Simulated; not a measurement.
Consider NaCl, space group Fm-3m.

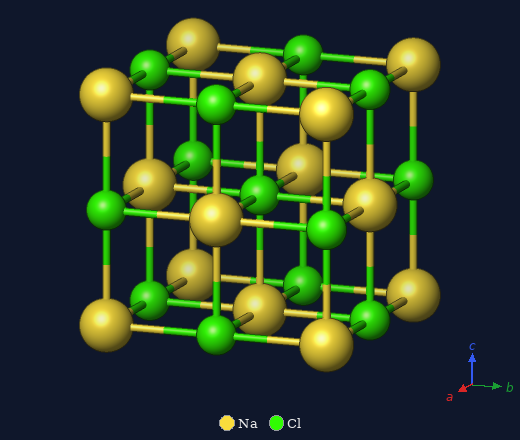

The structure (sodium yellow, chlorine green). Some periodic images of atoms are drawn too.

It takes space group Fm-3m (No. 225, cubic). Conventional cell: a = 5.602 Å, b = 5.602 Å, c = 5.602 Å, α = 90.00°, β = 90.00°, γ = 90.00°. Na has 6 Cl at 2.80 Å nearest. Nearest to Cl lie 6 Na at 2.80 Å. Farther neighbours and most contacts between anions are not listed.

```xyz
2
Lattice="0.0000 2.8010 2.8010 2.8010 0.0000 2.8010 2.8010 2.8010 0.0000" Properties=species:S:1:pos:R:3 pbc="T T T"
Na    0.0000    0.0000    0.0000
Cl    2.8010    2.8010    2.8010
```

Level of theory: DFT PBEsol, scalar-relativistic, plane waves, PAW. Run with cutoff 420 eV, 8×8×8 k-mesh, fixed occupations, 4×4×4 q-mesh.

Phonopy on the run's constants, 17x17x17 mesh, Gaussian sigma 2.0 cm⁻¹.

The database entry behind the starting cell differs from later determinations by our own check (an axis about 0.4 % short against later determinations), so it need not match the best structure at ambient conditions.

Q: What does the calculation give for the modes against wavenumber?

The top quarter of the spectrum is 76 % motion of Na, the lightest element. Distinct peaks of the modes (Cl) stand at 118, 137 and 171 cm⁻¹; the one at 171 cm⁻¹ is strongest.

The modes has structure finer than the step of the table below, so its rows give means over 10 cm⁻¹, whole bins alone (the curve runs from -10 to 272 cm⁻¹). Peaks (cm⁻¹: height): Cl 117.6: 0.0355, 137.1: 0.0311, 170.8: 0.0403; Na 137.1: 0.0389, 177.9: 0.0461.

Table of modes by wavenumber; means over each step; values in 1/cm⁻¹/cell:

| wavenumber (cm⁻¹) | Cl | Na |
| --- | --- | --- |
| 0 | 3.7e-5 | 2.4e-5 |
| 10 | 5.5e-5 | 3.6e-5 |
| 20 | 4.4e-4 | 2.8e-4 |
| 30 | 0.00120 | 7.7e-4 |
| 40 | 0.00183 | 0.00116 |
| 50 | 0.00343 | 0.00217 |
| 60 | 0.00543 | 0.00346 |
| 70 | 0.00859 | 0.00561 |
| 80 | 0.0142 | 0.00962 |
| 90 | 0.0197 | 0.0128 |
| 100 | 0.0229 | 0.0133 |
| 110 | 0.0299 | 0.0130 |
| 120 | 0.0285 | 0.0112 |
| 130 | 0.0185 | 0.0157 |
| 140 | 0.0244 | 0.0284 |
| 150 | 0.0181 | 0.0207 |
| 160 | 0.0249 | 0.0318 |
| 170 | 0.0360 | 0.0410 |
| 180 | 0.0253 | 0.0375 |
| 190 | 0.00354 | 0.0132 |
| 200 | 0.00239 | 0.0104 |
| 210 | 0.00249 | 0.00972 |
| 220 | 0.00262 | 0.00765 |
| 230 | 0.00237 | 0.00513 |
| 240 | 0.00193 | 0.00355 |
| 250 | 0.00105 | 0.00174 |
| 260 | 4.7e-5 | 7.6e-5 |

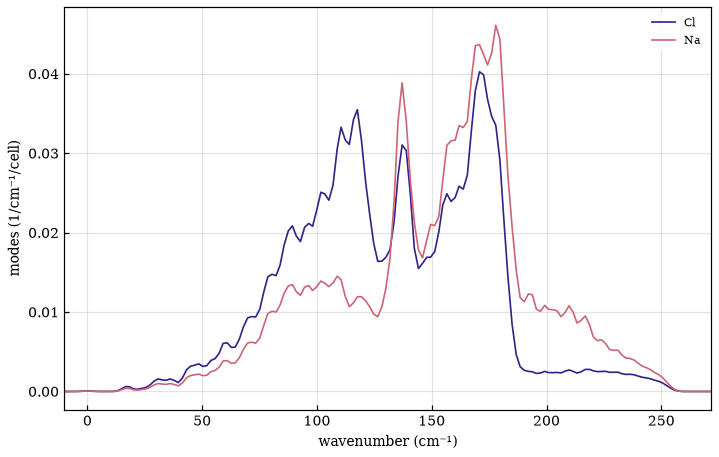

Modes, plotted against wavenumber.

Measured cost of this study's runs, whether or not they are used above (PBEsol, NaCl, 2 atoms, cutoff 420 eV), all on 4 threads of Arm Neoverse V1, shared host:

| run | k-mesh | q-mesh | runs | wall time |
| --- | --- | --- | --- | --- |
| SCF | 6×6×6 | – | 1 | 0.97 s |
| cell relaxation | 8×8×8 | – | 2 | 1 to 1.8 s each |
| DFPT phonons | 8×8×8 | 4×4×4 | 6 | 64 to 79 s each |
| SCF | 8×8×8 | – | 5 | 0.43 to 1.1 s each |

[Logs are printed without paths, hosts, clocks, repeated set-up lines and the standing remarks that a program may print on its own settings, such as how far it seeks lower states.]

[Hosts, paths, dates, database ids (printed as entryN), source tags and the programs' standing remarks are cut or masked in the printed files.]

[A step with changed settings may run another functional than the one named; its input shows which.]
